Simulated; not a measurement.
**C₂H₇NOSi: molecular dynamics (part 1 of 2)**

System: C₂H₇NOSi, SMILES NC1CO[SiH2]1.
Method: RKS revPBE-d3bjatm/6-31G*.

The geometry comes from this level: PBE0-D4/def2-TZVP. Figures and captions count atoms from 1; the log counts them from 0 in places.

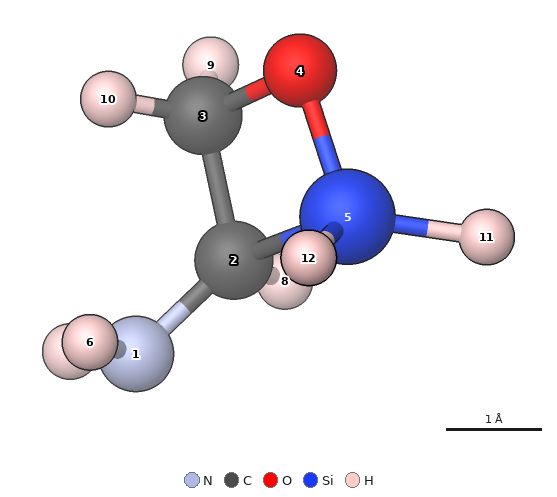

**Figure 1.** The structure as given in the input (ball-and-stick view, seen at a tilt; atoms are numbered from 1 in the order of the input).

**Input file**
```yaml
crystal:
  periodic: [false, false, false]
  atoms:
    - {symbol: N, position_ang: [-0.510484, 0.592200, 1.564500]}
    - {symbol: C, position_ang: [-0.550685, -0.096609, 0.301479]}
    - {symbol: C, position_ang: [-0.173354, 0.634967, -1.022958]}
    - {symbol: O, position_ang: [0.764056, -0.293834, -1.612465]}
    - {symbol: Si, position_ang: [0.845292, -1.242787, -0.242100]}
    - {symbol: H, position_ang: [0.395824, 1.004513, 1.743715]}
    - {symbol: H, position_ang: [-1.202788, 1.329321, 1.616410]}
    - {symbol: H, position_ang: [-1.524292, -0.582741, 0.193190]}
    - {symbol: H, position_ang: [-1.007121, 0.799009, -1.712380]}
    - {symbol: H, position_ang: [0.317071, 1.593936, -0.819367]}
    - {symbol: H, position_ang: [0.603381, -2.687580, -0.496063]}
    - {symbol: H, position_ang: [2.120101, -1.105595, 0.520039]}
basis:
  gaussian: {orbitals: "6-31G*"}
hamiltonian: {xc: {name: revPBE}, dispersion: d3bjatm}
md: {timestep: 0.5 fs, n_steps: 50, ensemble: nvt_langevin, temperature: 1500, initial_velocities: maxwell_boltzmann, friction: 0.01, seed: 600}
```

Run on 4 threads of Intel Xeon @ 2.30GHz, 23 GiB of memory available, shared host.

Command:
```bash
dft run in.yaml --threads 4 --pin off --events-out ev --progress --plain --max-ram 10444MiB
```

**Output**
```
Functional definition: revPBE
  name "revPBE"
  cite "Zhang & Yang, Phys. Rev. Lett. 80, 890 (1998) doi:10.1103/PhysRevLett.80.890"
  cite "Perdew, Burke & Ernzerhof, Phys. Rev. Lett. 77, 3865 (1996) doi:10.1103/PhysRevLett.77.3865"
  parameter kappa = 1.245
  parameter beta = 0.06672455060314922
  exchange = pbe_x(kappa = kappa, mu = beta*pi^2/3)
  correlation = pbe_c(beta = beta)
1163 factors; their error is unknown
mean field evaluation 1: about -13588.4642 eV, gradient 6.9e1 eV
mean field evaluation 2: about -13561.2744 eV, gradient 1.3e2 eV
mean field evaluation 4: about -13598.1064 eV, gradient 1.2e1 eV
mean field evaluation 8: about -13598.3696 eV, gradient 1.7e-1 eV
mean field evaluation 16: about -13598.2759 eV, gradient 5.0e-4 eV
mean field -13598.27591786 eV, -499.7274227388 hartree, gradient 2.0e-5 eV, S^2 0.000000; 0 other end points of the search recorded, 0 dependent functions left out
the calculation of the forces begins
reference -13598.27595663 eV, -499.7274241635 hartree; 24, 24 occupied and 69, 69 virtual orbitals, 1163 factors
md step     0: t =     0.00 fs  T =  1375.0 K  F+E_penalty+E_count = -13598.93120138 eV  E_kin = 2.132790 eV  (29 SCF iters)
these checks for a lower state are left out or cut short: starts, cluster_reference, orbital_swaps, neighbouring_geometries, increment
1163 factors; their error is unknown
mean field -13598.23672600 eV, -499.7259824646 hartree, gradient 1.2e-5 eV, S^2 0.000000; 0 other end points of the search recorded, 0 dependent functions left out
the calculation of the forces begins
reference -13598.23676487 eV, -499.7259838929 hartree; 24, 24 occupied and 69, 69 virtual orbitals, 1163 factors
md step     1: t =     0.50 fs  T =  1353.4 K  F+E_penalty+E_count = -13598.89321547 eV  E_kin = 2.099362 eV  (31 SCF iters, 3 dispersion substeps)
[... from here on the SCF iterations and repeated set-up lines of each step are left out, up to the last step ...]
md step     2: t =     1.00 fs  T =  1295.7 K  F+E_penalty+E_count = -13598.82644502 eV  E_kin = 2.009824 eV  (32 SCF iters, 3 dispersion substeps)
md step     3: t =     1.50 fs  T =  1280.7 K  F+E_penalty+E_count = -13598.75037061 eV  E_kin = 1.986463 eV  (32 SCF iters, 3 dispersion substeps)
md step     4: t =     2.00 fs  T =  1213.8 K  F+E_penalty+E_count = -13598.67814349 eV  E_kin = 1.882787 eV  (31 SCF iters, 3 dispersion substeps)
md step     5: t =     2.50 fs  T =  1166.6 K  F+E_penalty+E_count = -13598.62138218 eV  E_kin = 1.809589 eV  (31 SCF iters, 3 dispersion substeps)
md step     6: t =     3.00 fs  T =  1184.8 K  F+E_penalty+E_count = -13598.56806370 eV  E_kin = 1.837704 eV  (31 SCF iters, 3 dispersion substeps)
md step     7: t =     3.50 fs  T =  1136.7 K  F+E_penalty+E_count = -13598.49444257 eV  E_kin = 1.763226 eV  (32 SCF iters, 3 dispersion substeps)
md step     8: t =     4.00 fs  T =  1020.3 K  F+E_penalty+E_count = -13598.39981884 eV  E_kin = 1.582647 eV  (32 SCF iters, 3 dispersion substeps)
md step     9: t =     4.50 fs  T =   957.6 K  F+E_penalty+E_count = -13598.29440621 eV  E_kin = 1.485403 eV  (32 SCF iters, 3 dispersion substeps)
md step    10: t =     5.00 fs  T =   938.1 K  F+E_penalty+E_count = -13598.18739920 eV  E_kin = 1.455078 eV  (32 SCF iters, 3 dispersion substeps)
md step    11: t =     5.50 fs  T =   904.3 K  F+E_penalty+E_count = -13598.09344173 eV  E_kin = 1.402646 eV  (32 SCF iters, 3 dispersion substeps)
md step    12: t =     6.00 fs  T =   823.7 K  F+E_penalty+E_count = -13598.02468512 eV  E_kin = 1.277603 eV  (32 SCF iters, 3 dispersion substeps)
md step    13: t =     6.50 fs  T =   834.5 K  F+E_penalty+E_count = -13597.98218718 eV  E_kin = 1.294437 eV  (32 SCF iters, 3 dispersion substeps)
md step    14: t =     7.00 fs  T =   732.7 K  F+E_penalty+E_count = -13597.96065832 eV  E_kin = 1.136502 eV  (32 SCF iters, 3 dispersion substeps)
md step    15: t =     7.50 fs  T =   789.9 K  F+E_penalty+E_count = -13597.95519035 eV  E_kin = 1.225170 eV  (33 SCF iters, 3 dispersion substeps)
md step    16: t =     8.00 fs  T =   818.8 K  F+E_penalty+E_count = -13597.95830935 eV  E_kin = 1.270125 eV  (33 SCF iters, 3 dispersion substeps)
md step    17: t =     8.50 fs  T =   799.9 K  F+E_penalty+E_count = -13597.96192697 eV  E_kin = 1.240788 eV  (33 SCF iters, 3 dispersion substeps)
md step    18: t =     9.00 fs  T =   794.4 K  F+E_penalty+E_count = -13597.96069755 eV  E_kin = 1.232180 eV  (52 SCF iters, 3 dispersion substeps)
md step    19: t =     9.50 fs  T =   785.2 K  F+E_penalty+E_count = -13597.95471781 eV  E_kin = 1.217976 eV  (33 SCF iters, 3 dispersion substeps)
md step    20: t =    10.00 fs  T =   779.7 K  F+E_penalty+E_count = -13597.94670340 eV  E_kin = 1.209333 eV  (32 SCF iters, 3 dispersion substeps)
md step    21: t =    10.50 fs  T =   779.9 K  F+E_penalty+E_count = -13597.94660791 eV  E_kin = 1.209712 eV  (32 SCF iters, 3 dispersion substeps)
md step    22: t =    11.00 fs  T =   788.0 K  F+E_penalty+E_count = -13597.96495040 eV  E_kin = 1.222277 eV  (32 SCF iters, 3 dispersion substeps)
md step    23: t =    11.50 fs  T =   813.1 K  F+E_penalty+E_count = -13597.99929676 eV  E_kin = 1.261226 eV  (32 SCF iters, 3 dispersion substeps)
md step    24: t =    12.00 fs  T =   819.3 K  F+E_penalty+E_count = -13598.04484967 eV  E_kin = 1.270851 eV  (33 SCF iters, 3 dispersion substeps)
md step    25: t =    12.50 fs  T =   794.3 K  F+E_penalty+E_count = -13598.09568725 eV  E_kin = 1.232003 eV  (33 SCF iters, 3 dispersion substeps)
md step    26: t =    13.00 fs  T =   840.4 K  F+E_penalty+E_count = -13598.14182337 eV  E_kin = 1.303515 eV  (33 SCF iters, 3 dispersion substeps)
md step    27: t =    13.50 fs  T =   907.2 K  F+E_penalty+E_count = -13598.17479455 eV  E_kin = 1.407150 eV  (33 SCF iters, 3 dispersion substeps)
md step    28: t =    14.00 fs  T =   874.5 K  F+E_penalty+E_count = -13598.18241217 eV  E_kin = 1.356406 eV  (33 SCF iters, 3 dispersion substeps)
md step    29: t =    14.50 fs  T =   840.5 K  F+E_penalty+E_count = -13598.15851840 eV  E_kin = 1.303679 eV  (33 SCF iters, 3 dispersion substeps)
md step    30: t =    15.00 fs  T =   786.5 K  F+E_penalty+E_count = -13598.10303570 eV  E_kin = 1.219896 eV  (33 SCF iters, 3 dispersion substeps)
md step    31: t =    15.50 fs  T =   791.8 K  F+E_penalty+E_count = -13598.02601576 eV  E_kin = 1.228154 eV  (33 SCF iters, 3 dispersion substeps)
md step    32: t =    16.00 fs  T =   768.8 K  F+E_penalty+E_count = -13597.94886419 eV  E_kin = 1.192436 eV  (33 SCF iters, 3 dispersion substeps)
md step    33: t =    16.50 fs  T =   719.2 K  F+E_penalty+E_count = -13597.89379145 eV  E_kin = 1.115586 eV  (33 SCF iters, 3 dispersion substeps)
md step    34: t =    17.00 fs  T =   683.1 K  F+E_penalty+E_count = -13597.87201688 eV  E_kin = 1.059567 eV  (33 SCF iters, 3 dispersion substeps)
md step    35: t =    17.50 fs  T =   714.8 K  F+E_penalty+E_count = -13597.88802314 eV  E_kin = 1.108701 eV  (33 SCF iters, 3 dispersion substeps)
md step    36: t =    18.00 fs  T =   740.4 K  F+E_penalty+E_count = -13597.94033528 eV  E_kin = 1.148459 eV  (33 SCF iters, 3 dispersion substeps)
md step    37: t =    18.50 fs  T =   848.3 K  F+E_penalty+E_count = -13598.01435632 eV  E_kin = 1.315759 eV  (33 SCF iters, 3 dispersion substeps)
md step    38: t =    19.00 fs  T =   956.1 K  F+E_penalty+E_count = -13598.09308104 eV  E_kin = 1.483061 eV  (33 SCF iters, 3 dispersion substeps)
md step    39: t =    19.50 fs  T =  1059.7 K  F+E_penalty+E_count = -13598.15747469 eV  E_kin = 1.643706 eV  (33 SCF iters, 3 dispersion substeps)
md step    40: t =    20.00 fs  T =  1085.5 K  F+E_penalty+E_count = -13598.18366801 eV  E_kin = 1.683704 eV  (32 SCF iters, 3 dispersion substeps)
md step    41: t =    20.50 fs  T =  1124.1 K  F+E_penalty+E_count = -13598.16334201 eV  E_kin = 1.743616 eV  (32 SCF iters, 3 dispersion substeps)
md step    42: t =    21.00 fs  T =  1111.5 K  F+E_penalty+E_count = -13598.09633229 eV  E_kin = 1.724070 eV  (32 SCF iters, 3 dispersion substeps)
md step    43: t =    21.50 fs  T =  1043.4 K  F+E_penalty+E_count = -13597.99918677 eV  E_kin = 1.618411 eV  (33 SCF iters, 3 dispersion substeps)
md step    44: t =    22.00 fs  T =   993.2 K  F+E_penalty+E_count = -13597.90372264 eV  E_kin = 1.540632 eV  (32 SCF iters, 3 dispersion substeps)
md step    45: t =    22.50 fs  T =  1000.4 K  F+E_penalty+E_count = -13597.83700777 eV  E_kin = 1.551703 eV  (32 SCF iters, 3 dispersion substeps)
md step    46: t =    23.00 fs  T =   957.9 K  F+E_penalty+E_count = -13597.80620459 eV  E_kin = 1.485824 eV  (31 SCF iters, 3 dispersion substeps)
md step    47: t =    23.50 fs  T =   989.3 K  F+E_penalty+E_count = -13597.80472969 eV  E_kin = 1.534537 eV  (33 SCF iters, 3 dispersion substeps)
md step    48: t =    24.00 fs  T =   935.0 K  F+E_penalty+E_count = -13597.81490384 eV  E_kin = 1.450274 eV  (33 SCF iters, 3 dispersion substeps)
md step    49: t =    24.50 fs  T =  1020.5 K  F+E_penalty+E_count = -13597.81655644 eV  E_kin = 1.582924 eV  (33 SCF iters, 3 dispersion substeps)
these checks for a lower state are left out or cut short: starts, cluster_reference, orbital_swaps, neighbouring_geometries, increment
1163 factors; their error is unknown
mean field -13597.15500195 eV, -499.6862298389 hartree, gradient 1.3e-5 eV, S^2 0.000000; 0 other end points of the search recorded, 0 dependent functions left out
the calculation of the forces begins
reference -13597.15504121 eV, -499.6862312819 hartree; 24, 24 occupied and 69, 69 virtual orbitals, 1163 factors
1163 factors; their error is unknown
mean field evaluation 416: about -13597.1550 eV, gradient 4.5e-2 eV
mean field -13597.15500195 eV, -499.6862298389 hartree, gradient 1.3e-5 eV, S^2 0.000000; 1 other end points of the search recorded, 0 dependent functions left out
the calculation of the forces begins
reference -13597.15504121 eV, -499.6862312819 hartree; 24, 24 occupied and 69, 69 virtual orbitals, 1163 factors
md step    50: t =    25.00 fs  T =  1015.5 K  F+E_penalty+E_count = -13597.78921293 eV  E_kin = 1.575156 eV  (52 SCF iters, 3 dispersion substeps)
```

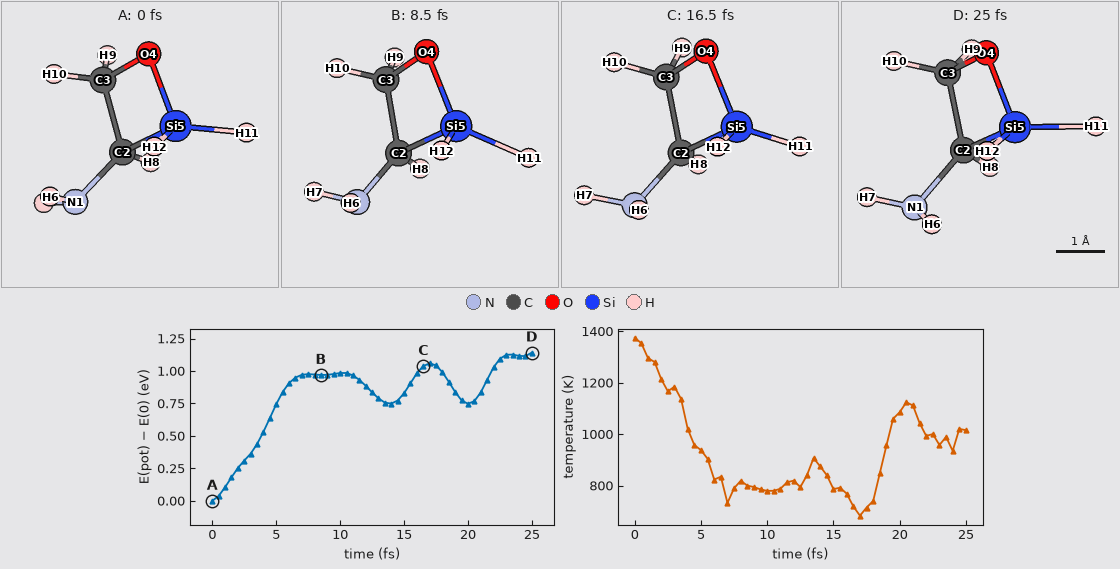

**Figure 2.** Frames of the molecular dynamics (ball-and-stick, seen at a tilt) above the curves, on which the letters mark them. The trajectory kept here has 51 frames over 25 fs. The temperature starts at 1375 K, ranges from 683 to 1375 K and averages 908 K over the second half. The potential energy ends 1.142 eV above its first value. After an unweighted best fit of the last frame on the first, the root-mean-square displacement is 0.49 Å, and H6 has moved furthest (0.98 Å).

The run behind this (12 atoms in its input) needed 26 s of wall time on 4 threads of Intel Xeon 6985P-C. The machine was shared with other jobs. The program was a development build.
